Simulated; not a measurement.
# Run report: HfZrSi, geometry relaxation (part 1 of 2)

HfZrSi (Ama2, 12 atoms in the cell), computed with DFT PBEsol, scalar-relativistic, plane waves, PAW, no spin polarisation.

The structure derives from a Materials Project entry. It belongs to a series of runs on one base structure; here: 4 of 8 Hf sites taken by Zr, cell and atoms relaxed. Figures and captions count atoms from 1; the log counts them from 0 in places.

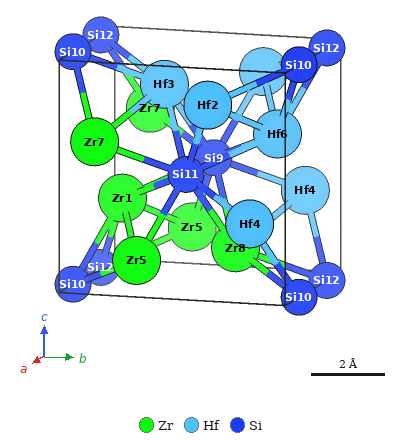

*The input geometry (ball-and-stick view of the cell of the calculation, seen slightly off an axis; atoms are numbered from 1 in the order of the input). An atom can appear more than once, as a periodic image.*

**Key numbers**

| quantity | value |
| --- | --- |
| outcome | converged |
| space group (tolerance 0.01 Å) | Ama2 (40) |
| electrons treated | 168 |
| free energy | −81402.4498 eV |
| Fermi energy | 16.047 eV |
| gap on the k-point mesh | none (metallic) |
| pressure | 0.01 GPa |
| final volume | 222.15 Å³ |
| largest force (length of the vector) at the end | 0.017 eV/Å |
| final cell | a = 5.199 Å, b = 6.537 Å, c = 6.537 Å, α = 90.00°, β = 90.00°, γ = 90.00° |
| hardware | 2 threads of Arm Neoverse V1, 24 GiB of memory available, shared host |
| wall time | 8.8 min (CPU time 18 min) |
| peak memory | 1.3 GiB |

Spin–orbit coupling is left out, which matters for Hf.

**Input file**
```yaml
crystal:
  lattice:
    - [0.0, 0.0, 5.2038181224]
    - [6.5332244163, 0.0, 0.0]
    - [0.0, 6.5332244163, 0.0]
  atoms:
    - { symbol: Zr, position: [0.5, 0.1572347282, 0.3427652718] }
    - { symbol: Hf, position: [0.0, 0.6572347282, 0.8427652718] }
    - { symbol: Hf, position: [0.5, 0.3427652718, 0.8427652718] }
    - { symbol: Hf, position: [0.0, 0.8427652718, 0.3427652718] }
    - { symbol: Zr, position: [0.0, 0.3427652718, 0.1572347282] }
    - { symbol: Hf, position: [0.5, 0.8427652718, 0.6572347282] }
    - { symbol: Zr, position: [0.0, 0.1572347282, 0.6572347282] }
    - { symbol: Zr, position: [0.5, 0.6572347282, 0.1572347282] }
    - { symbol: Si, position: [0.25, 0.5, 0.5] }
    - { symbol: Si, position: [0.75, 0.0, 0.0] }
    - { symbol: Si, position: [0.75, 0.5, 0.5] }
    - { symbol: Si, position: [0.25, 0.0, 0.0] }
basis:
  ecutwfc: 420
kpoints:
  mp_grid: { grid: [8, 6, 6] }
hamiltonian:
  xc: pbesol
scf:
  occupations: { method: gaussian, width: 0.1 }
output:
  forces: true
  stress: true
  eigenvalues: true
  write_density: true
  write_potential: true
  elf: true
  volumetric_format: npy
relax:
  adjacent_minimum: "off"
  f_tol: 0.015
  max_steps: 60
  cell: { stress_tol: 0.15 }
```

Command:
```bash
dft run input.yaml --threads 2 --pin off --max-ram 5120MiB --backend cpu --events-out ev --progress --plain --runs-dir out
```

**Log**
```
Engine: dft, aarch64-unknown-linux-gnu
Pseudopotentials: kind: paw
Pseudopotential: Zr, paw, valence charge 12, recommended cutoff 420 eV (normal), Zr.paw
Pseudopotential: Hf, paw, valence charge 26, recommended cutoff 420 eV (normal), Hf.paw
Pseudopotential: Si, paw, valence charge 4, recommended cutoff 420 eV (normal), Si.paw
Functional definition: PBEsol
  exchange = pbesol_x
  correlation = pbesol_c
Crystal: 12 atoms, lattice volume = 222.115 Å³
Basis set: ecut = 420 eV, 4333 PW (Γ), exchange–correlation on 72×90×90 points (8 copies of the dense FFT grid, shifted against one another)
Bands: 101, of which v1, the nominal top of the filled ones, is band 84 counted from 1 (83 counted from 0)
Symmetry: 4 space group operations
Space group: Ama2 (ITA 40), of the structure as read, at distance tolerance 6.1e-5 Å
k-points: 65 of 288 (time reversal used)
Non-local potential: Zr, projectors of the file, l = 0: 3, l = 1: 2, l = 2: 2, l = 3: 2
Non-local potential: Hf, projectors of the file, l = 0: 3, l = 1: 2, l = 2: 2, l = 3: 3
Non-local potential: Si, projectors of the file, l = 0: 2, l = 1: 2, l = 2: 2
PAW form: soft (Blöchl's): semilocal exchange-correlation on the pseudo side does not see the compensation charge
PAW frozen core: Zr, regenerated for the run's functional, and the local potential with it (the file was generated under x = pbe(κ = 0.804, μ = 0.2195149727645171), c = pbe(β = 0.06672455060314922))
PAW frozen core: Hf, regenerated for the run's functional, and the local potential with it (the file was generated under x = pbe(κ = 0.804, μ = 0.2195149727645171), c = pbe(β = 0.06672455060314922))
PAW frozen core: Si, regenerated for the run's functional, and the local potential with it (the file was generated under x = pbe(κ = 0.804, μ = 0.2195149727645171), c = pbe(β = 0.06672455060314922))
PAW one-centre angular grid: Zr, 590 points (default); XC on 64 Gauss nodes
PAW one-centre angular grid: Hf, 590 points (default); XC on 64 Gauss nodes
PAW one-centre angular grid: Si, 110 points (default); XC on 64 Gauss nodes
Initial density: superposition of atomic densities (neutral atoms: chi_scale 0, normalization atom), corrected by the library's trained network
Initial wavefunctions: pseudopotential atomic-orbital guess
Functional: x = pbesol(κ = 0.804, μ = 0.12345679012345678), c = pbesol(β = 0.046)
SCF iter   1: F=—  HF=-81402.448154 eV  |F-HF|=—  |Δ(HF+E_count)|=         —  Δρ=3.79e-3  dr2=2.06e-2  ethr=1.77e-3  ⟨swp⟩=5.4  Hψ=22398  notcnv=0  defer=16
preconditioner: auto → Kerker (q_TF=auto, 2.604 Å⁻¹)  [metal: Δε(μ)=0.010 eV  Ē_g=16.308 eV  σ=0.100 eV  W_gap=0.06  n_scr=72 (ndim 8)  ℏωp=30.7 eV  f_vac=0.000  D(μ)=6.10/eV (n_scr^D=38)]
SCF iter   2: F=—  HF=-81402.447644 eV  |F-HF|=—  |Δ(HF+E_count)|=   5.10e-4  Δρ=2.13e-3  dr2=6.95e-3  ethr=1.23e-5  ⟨swp⟩=3.0  Hψ=12867  notcnv=0  defer=23
SCF iter   3: F=—  HF=-81402.447223 eV  |F-HF|=—  |Δ(HF+E_count)|=   4.21e-4  Δρ=4.48e-4  dr2=6.24e-4  ethr=4.14e-6  ⟨swp⟩=2.0  Hψ=9344  notcnv=0  defer=23
SCF iter   4: F=—  HF=-81402.446918 eV  |F-HF|=—  |Δ(HF+E_count)|=   3.05e-4  Δρ=2.11e-4  dr2=1.29e-4  ethr=3.71e-7  ⟨swp⟩=2.0  Hψ=11430  notcnv=0  defer=23
SCF iter   5: F=—  HF=-81402.446876 eV  |F-HF|=—  |Δ(HF+E_count)|=   4.15e-5  Δρ=7.68e-5  dr2=1.92e-5  ethr=7.65e-8  ⟨swp⟩=2.0  Hψ=10431  notcnv=0  defer=23
SCF iter   6: F=—  HF=-81402.446839 eV  |F-HF|=—  |Δ(HF+E_count)|=   3.73e-5  Δρ=1.70e-5  dr2=1.02e-6  ethr=1.14e-8  ⟨swp⟩=2.0  Hψ=7280  notcnv=0  defer=23
SCF iter   7: F=—  HF=-81402.446839 eV  |F-HF|=—  |Δ(HF+E_count)|=   1.39e-7  Δρ=6.58e-6  dr2=1.60e-7  ethr=6.07e-10  ⟨swp⟩=2.0  Hψ=11381  notcnv=0  defer=23
SCF iter   8: F=-81402.446839 eV  HF=-81402.446839 eV  |F-HF|=6.07e-8  |Δ(HF+E_count)|=   6.91e-8  Δρ=2.89e-6  dr2=2.29e-8  ethr=5.95e-11  ⟨swp⟩=12.8  Hψ=45745  notcnv=0
SCF 1 converged in 8 iterations: F = -81402.446839 eV  dr2 = 2.29e-8
  greatest PAW one-centre occupation: 0.998 electrons in one spin orbital (limit 2), on the Hf atom at site 3 (counted from 0), in its partial waves of l = 3
relax step   1: F+E_penalty+E_count = -81402.44683890 eV  Δ(F+E_penalty+E_count) = +0.000e0 eV  max|allowed force component| = 9.327e-2 eV/Å  Δτ_max = 0.0000 Å  P = +0.038 GPa  Ω = 222.115 Å³  (8 SCF iters, dr2 threshold 1.00e-7 eV, accepted)
Crystal: 12 atoms, lattice volume = 222.375 Å³
Basis set: ecut = 420 eV, 4341 PW (Γ), exchange–correlation on 72×90×90 points (8 copies of the dense FFT grid, shifted against one another)
Initial density: handed on by an earlier stage of this run
Initial wavefunctions: those handed on with the density
iter 1 solved again at ethr=2.25e-5 eV; its pass at ethr=3.10e-3 eV (dr2=3.77e-2 eV) is discarded
SCF iter   1: F=—  HF=-81402.450343 eV  |F-HF|=—  |Δ(HF+E_count)|=         —  Δρ=1.67e-3  dr2=3.76e-2  ethr=2.25e-5  ⟨swp⟩=1.8  Hψ=23515  notcnv=0
preconditioner: auto → Kerker (q_TF=auto, 2.604 Å⁻¹)  [metal: Δε(μ)=0.019 eV  Ē_g=16.321 eV  σ=0.100 eV  W_gap=0.10  n_scr=72 (ndim 8)  ℏωp=30.7 eV  f_vac=0.000  D(μ)=5.96/eV (n_scr^D=38)]
SCF iter   2: F=—  HF=-81402.446977 eV  |F-HF|=—  |Δ(HF+E_count)|=   3.37e-3  Δρ=8.38e-4  dr2=7.70e-3  ethr=2.24e-5  ⟨swp⟩=1.1  Hψ=6570  notcnv=0
SCF iter   3: F=—  HF=-81402.445863 eV  |F-HF|=—  |Δ(HF+E_count)|=   1.11e-3  Δρ=2.67e-4  dr2=5.59e-4  ethr=4.58e-6  ⟨swp⟩=2.4  Hψ=8806  notcnv=0
SCF iter   4: F=—  HF=-81402.445715 eV  |F-HF|=—  |Δ(HF+E_count)|=   1.48e-4  Δρ=1.60e-4  dr2=9.98e-5  ethr=3.33e-7  ⟨swp⟩=2.0  Hψ=11903  notcnv=0
SCF iter   5: F=—  HF=-81402.445647 eV  |F-HF|=—  |Δ(HF+E_count)|=   6.82e-5  Δρ=4.26e-5  dr2=4.48e-6  ethr=5.94e-8  ⟨swp⟩=2.0  Hψ=11830  notcnv=0
SCF iter   6: F=-81402.445646 eV  HF=-81402.445646 eV  |F-HF|=2.81e-7  |Δ(HF+E_count)|=   7.07e-7  Δρ=1.39e-5  dr2=4.41e-7  ethr=3.24e-10  ⟨swp⟩=12.0  Hψ=58595  notcnv=0
SCF 2 converged in 6 iterations: F = -81402.445646 eV  dr2 = 4.41e-7
relax step   2: F+E_penalty+E_count = -81402.44564616 eV  Δ(F+E_penalty+E_count) = +1.193e-3 eV  max|allowed force component| = 1.102e-1 eV/Å  Δτ_max = 0.0190 Å  P = -0.111 GPa  Ω = 222.375 Å³  energy of the carried Pulay correction = -5.564e-5 eV  (6 SCF iters, dr2 threshold 5.44e-7 eV, rejected (line search))
Crystal: 12 atoms, lattice volume = 222.152 Å³
iter 1 solved again at ethr=6.49e-6 eV; its pass at ethr=3.10e-3 eV (dr2=1.09e-2 eV) is discarded
SCF iter   1: F=—  HF=-81402.451321 eV  |F-HF|=—  |Δ(HF+E_count)|=         —  Δρ=9.81e-4  dr2=1.09e-2  ethr=6.49e-6  ⟨swp⟩=1.9  Hψ=23493  notcnv=0
preconditioner: auto → Kerker (q_TF=auto, 2.604 Å⁻¹)  [metal: Δε(μ)=0.008 eV  Ē_g=16.313 eV  σ=0.100 eV  W_gap=0.04  n_scr=72 (ndim 8)  ℏωp=30.7 eV  f_vac=0.000  D(μ)=6.02/eV (n_scr^D=38)]
SCF iter   2: F=—  HF=-81402.450293 eV  |F-HF|=—  |Δ(HF+E_count)|=   1.03e-3  Δρ=5.18e-4  dr2=2.45e-3  ethr=6.49e-6  ⟨swp⟩=1.0  Hψ=6566  notcnv=0
SCF iter   3: F=—  HF=-81402.449897 eV  |F-HF|=—  |Δ(HF+E_count)|=   3.96e-4  Δρ=1.50e-4  dr2=1.76e-4  ethr=1.46e-6  ⟨swp⟩=2.3  Hψ=8218  notcnv=0
SCF iter   4: F=—  HF=-81402.449857 eV  |F-HF|=—  |Δ(HF+E_count)|=   4.01e-5  Δρ=9.03e-5  dr2=3.02e-5  ethr=1.05e-7  ⟨swp⟩=2.0  Hψ=11959  notcnv=0
SCF iter   5: F=—  HF=-81402.449848 eV  |F-HF|=—  |Δ(HF+E_count)|=   9.14e-6  Δρ=2.54e-5  dr2=1.44e-6  ethr=1.80e-8  ⟨swp⟩=2.0  Hψ=11909  notcnv=0
SCF iter   6: F=—  HF=-81402.449821 eV  |F-HF|=—  |Δ(HF+E_count)|=   2.73e-5  Δρ=8.51e-6  dr2=1.65e-7  ethr=8.59e-10  ⟨swp⟩=2.0  Hψ=11954  notcnv=0
SCF iter   7: F=—  HF=-81402.449821 eV  |F-HF|=—  |Δ(HF+E_count)|=   2.84e-8  Δρ=3.86e-6  dr2=4.27e-8  ethr=9.81e-11  ⟨swp⟩=2.0  Hψ=12040  notcnv=0
SCF iter   8: F=—  HF=-81402.449821 eV  |F-HF|=—  |Δ(HF+E_count)|=   4.38e-8  Δρ=1.57e-6  dr2=5.04e-9  ethr=2.54e-11  ⟨swp⟩=2.0  Hψ=12045  notcnv=0
SCF iter   9: F=-81402.449821 eV  HF=-81402.449821 eV  |F-HF|=2.18e-10  |Δ(HF+E_count)|=   2.69e-9  Δρ=3.44e-7  dr2=3.72e-10  ethr=1.00e-12  ⟨swp⟩=7.3  Hψ=35563  notcnv=0
SCF 3 converged in 9 iterations: F = -81402.449821 eV  dr2 = 3.72e-10
relax step   3: F+E_penalty+E_count = -81402.44982052 eV  Δ(F+E_penalty+E_count) = -2.982e-3 eV  max|allowed force component| = 1.384e-2 eV/Å  Δτ_max = 0.0093 Å  P = +0.011 GPa  Ω = 222.152 Å³  energy of the carried Pulay correction = -7.875e-6 eV  (9 SCF iters, accepted)
Initial wavefunctions: pseudopotential atomic-orbital guess (no wavefunctions were taken with the density)
iter 1 solved again at ethr=1.86e-7 eV; its pass at ethr=3.10e-3 eV (dr2=3.12e-4 eV) is discarded
SCF iter   1: F=—  HF=-81402.449839 eV  |F-HF|=—  |Δ(HF+E_count)|=         —  Δρ=1.88e-6  dr2=5.47e-9  ethr=1.86e-7  ⟨swp⟩=3.0  Hψ=36687  notcnv=0
eigensolver tolerance schedule: the retry pair's looser diagonalisation over-reported the residual by 57065.70 of it (diagonalisation noise at an unbounded share of the residual, at the tolerance the schedule requests for it); recorded, not acted on — ethr = c·dr2/N_el stays at c = 1.0e-1
preconditioner: auto → Kerker (q_TF=auto, 2.604 Å⁻¹)  [metal: Δε(μ)=0.005 eV  Ē_g=16.317 eV  σ=0.100 eV  W_gap=0.03  n_scr=72 (ndim 8)  ℏωp=30.7 eV  f_vac=0.000  D(μ)=6.01/eV (n_scr^D=38)]
SCF iter   2: F=—  HF=-81402.449826 eV  |F-HF|=—  |Δ(HF+E_count)|=   1.28e-5  Δρ=9.34e-7  dr2=6.77e-10  ethr=1.00e-12  ⟨swp⟩=7.9  Hψ=50128  notcnv=0
SCF iter   3: F=-81402.449826 eV  HF=-81402.449826 eV  |F-HF|=2.91e-11  |Δ(HF+E_count)|=  4.22e-10  Δρ=6.55e-7  dr2=3.50e-10  ethr=1.00e-12  ⟨swp⟩=6.1  Hψ=32108  notcnv=0
SCF 4 converged in 3 iterations: F = -81402.449826 eV  dr2 = 3.50e-10
relax step   4: F+E_penalty+E_count = -81402.44982628 eV  Δ(F+E_penalty+E_count) = -5.752e-6 eV  max|allowed force component| = 1.384e-2 eV/Å  Δτ_max = 0.0000 Å  P = +0.011 GPa  Ω = 222.152 Å³  stress off target by 3.81e-2 GPa  SCF on the basis re-selected at this cell (its energy is not comparable with the rows above)  (3 SCF iters)
```

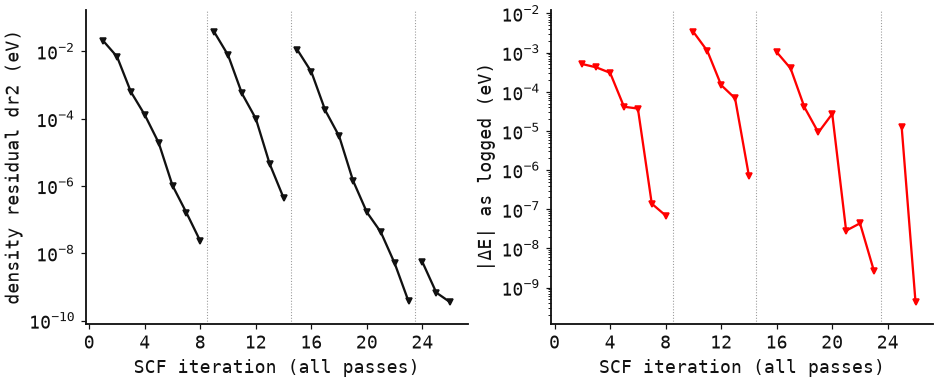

*Convergence of the self-consistent field: density residual dr2 and size of the energy change against the SCF iteration. The dotted lines part the SCF passes of the relaxation: geometry steps, rejected trials and re-solves on a re-selected basis.*

The passes take 8, 6, 9 and 3 iterations.

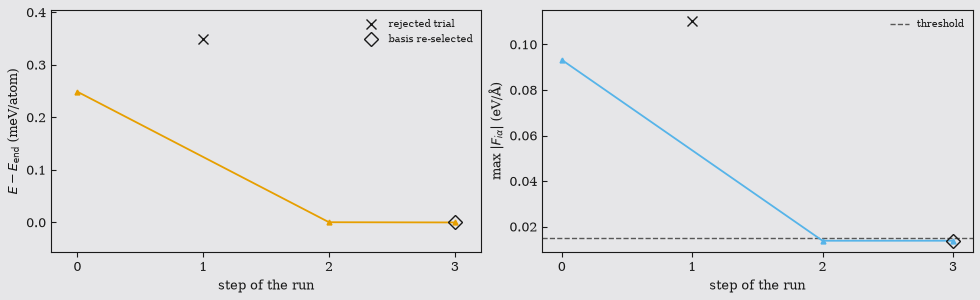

*Progress of the relaxation, step by step (the first geometry is step 0 here and step 1 in the log).*

Over 2 geometry steps the energy falls by 0.2 meV per atom. The largest force component goes from 0.093 to 0.014 eV/Å. Pressure: 0.04 GPa at the start and 0.01 GPa at the end. The line search rejected the trial step at point 1 (counted from 0) and went back. The largest moves relative to the cell, 0.009 Å, are those of Si9 and Si11. By element the largest moves are Si 0.009 Å, Hf 0.004 Å, Zr 0.004 Å. Distances before and after: Zr1–Si11 2.786 → 2.796 Å, Hf3–Si10 2.786 → 2.792 Å, Zr1–Si10 2.786 → 2.791 Å, Zr7–Si10 2.786 → 2.782 Å. The space group stays Ama2 (No. 40). A last SCF at the same geometry on a re-selected plane-wave basis shifts the energy by next to nothing (0.0 meV per atom). (Atoms are counted from 1 in the order of the input.)

```
basis re-selected at this cell: Δ(F+E_penalty+E_count) = -5.752e-6 eV, ΔP = +0.000 GPa vs the last step (what re-selecting the basis moved, of the pressure what is left beyond the Pulay correction that the steps carried, after the strain that the cell walked since its last selection, with what the two solves' SCF thresholds leave and, on support functions, any second-order correction that the steps lacked; it is no measure of the basis error at this ecutwfc). This SCF's stress stands 3.81e-2 GPa from its target on what of the cell is left free (relax.cell.stress_tol is 1.50e-1 GPa) and its largest allowed force component is 1.38e-2 eV/Å (relax.f_tol is 1.50e-2 eV/Å): within both
SCF converged after 3 iterations
Free energy (F): -81402.449826 eV
Harris-Foulkes:  -81402.449826 eV  (|F-HF|=2.91e-11)
Internal energy: -81402.419755 eV  (E = F + TS)
E sigma→0 (E₀):  -81402.434791 eV
Entropy (-TS):   -0.030071 eV (-2.506 meV/atom)
Fermi energy:    16.046831 eV
--- Per-component energies (eV) ---
  E_band       = -296.876178
  E_kinetic    = 3205.390383
  E_local      = -27578.261453  (includes V_loc(G=0)·N_el)
  E_nonlocal   = -4525.793667
  E_hartree    = 12642.395008
  E_xc         = -2061.832091
  E_vxc        = -2026.310354  (∫ρ·V_xc dr)
  E_paw        = -40824.478086  (= ΣΔE_a)
  E_vpaw       = 5343.309264  (= ΣTr[D̂ρ^β])
  E_aug_tail   = 0.000114  (compensation charges beyond the density's cutoff)
  E_ewald      = -22265.633454
  E_core_change = 5.793491  (= ΣΔE_core)
  E_smearing   = -0.030071  (= −TS)
  E_closure    = -0.000000  (closes the sum)
  Σ components = -81402.449826   (vs F -81402.449826, Δ=0.00e0)
--- Forces (eV/Å), atoms counted from 1 ---
  atom   1  Zr     0.00571601    -0.01384457     0.00000000
  atom   2  Hf    -0.00733181    -0.00239882     0.00000000
  atom   3  Hf     0.00510194    -0.00455368    -0.00000000
  atom   4  Hf    -0.00455368     0.00510194    -0.00000000
  atom   5  Zr    -0.01384457     0.00571601     0.00000000
  atom   6  Hf    -0.00239882    -0.00733181     0.00000000
  atom   7  Zr    -0.00135771     0.01000693     0.00000000
  atom   8  Zr     0.01000693    -0.00135771     0.00000000
  atom   9  Si     0.01214066     0.01214066     0.00000000
  atom  10  Si    -0.00780989    -0.00780989     0.00000000
  atom  11  Si     0.01214066     0.01214066     0.00000000
  atom  12  Si    -0.00780989    -0.00780989     0.00000000
  max |Σ_I F_I| component: 1.75e-7 eV/Å
```
